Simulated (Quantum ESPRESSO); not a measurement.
# The C K absorption edge of LuC₂

LuC₂, tetragonal, space group I4/mmm (No. 139), with a = 3.566 Å and c = 6.058 Å. The nearest neighbour of the absorbing C atom is C at 1.31 Å. Quantum ESPRESSO's XSpectra gave the spectrum, with LDA and dipole transitions into the empty bands. One of the 15 atoms of the repeated cell carries a core hole, and the excited electron sits in the lowest empty state. The lines are broadened by a Lorentzian of 0.4 eV half width that widens to 1.75 eV at 25 eV.

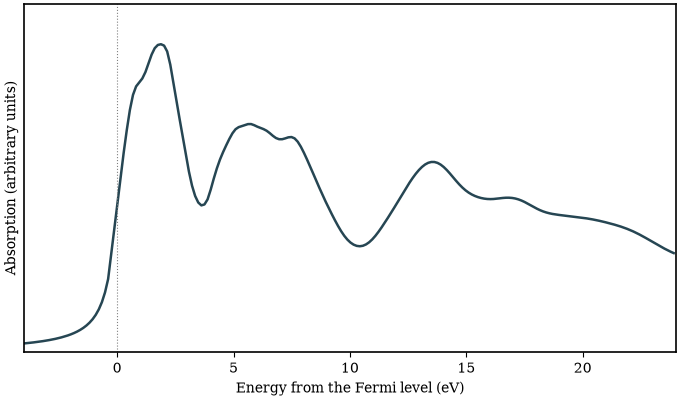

**At what energy does the absorption peak in the range shown?** 1.9 eV above the Fermi level.

**Which states does this edge probe?** The curve maps the empty p states around the C atom, as the electron comes from a 1s level.

The cell is small for a core hole: its images are 6.1 Å away. At the upper end the intensity may be too low, as the partial waves used there are incomplete. Whether LuC₂ takes this structure at room conditions isn't tested here.

Unless a measurement is named, the values are calculated.

Wall times of the underlying runs (LDA, LuC2, cutoff 43 Ry), all on 4 MPI ranks of Intel Xeon 6975P-C (Granite Rapids), shared host:

| program | run | atoms | k-mesh | core hole | wall time |
| --- | --- | --- | --- | --- | --- |
| Quantum ESPRESSO's pw.x | SCF | 3 | 10×10×10 | – | 7.6 s |
| Quantum ESPRESSO's pw.x | SCF | 15 | 5×5×5 | XCH | 46 s |
| Quantum ESPRESSO's xspectra.x | absorption spectrum | 15 | 6×6×6 | XCH | 5 min |

Each time is that of one step. Some steps read the files of earlier runs, which need not all be listed here.

[This study's Quantum ESPRESSO runs used version 7.5.]
